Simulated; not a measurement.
# Bands of PbSe along high-symmetry lines

Clausthalite (PbSe) in the cubic space group Fm3̄m, with a = 6.121 Å. The plot shows bands calculated with the PBE functional (a plane-wave cutoff of 420 eV and 6 × 6 × 6 k-points). Dots are the computed points. Zero is the top of the valence band.

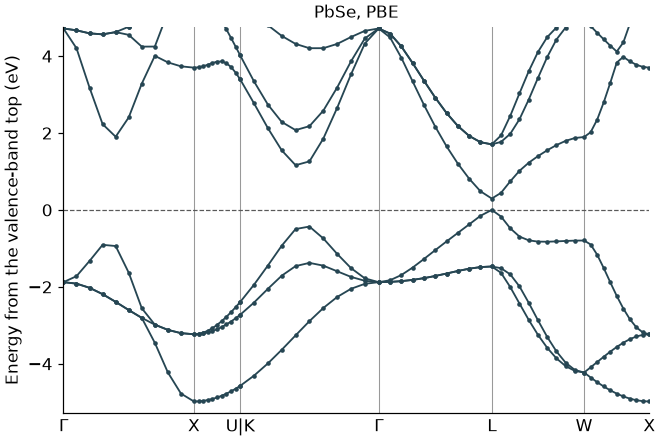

Both band edges lie at L on this path. The gap is 0.30 eV and direct on this path, to within 0.01 eV. The uppermost set of filled bands, three in number, spans 5.0 eV on these lines. No spin–orbit coupling is included, which for Pb changes the bands noticeably.

| point | highest filled (eV) | lowest empty (eV) | difference (eV) |
| --- | --- | --- | --- |
| Γ | −1.88 | 4.72 | 6.60 |
| X | −3.23 | 3.70 | 6.93 |
| U | −2.40 | 3.39 | 5.79 |
| K | −2.40 | 3.39 | 5.79 |
| L | 0.00 | 0.30 | 0.30 |
| W | −0.80 | 1.90 | 2.69 |

Cost of the run (SCF and bands, PBE, PbSe, 2 atoms, k-mesh 6×6×6, cutoff 420 eV): 7.7 s of wall time on 1 × NVIDIA H100 80GB HBM3 (shared by up to 6 runs) with 3 threads of AMD EPYC 7R13 (Zen 3), shared host.
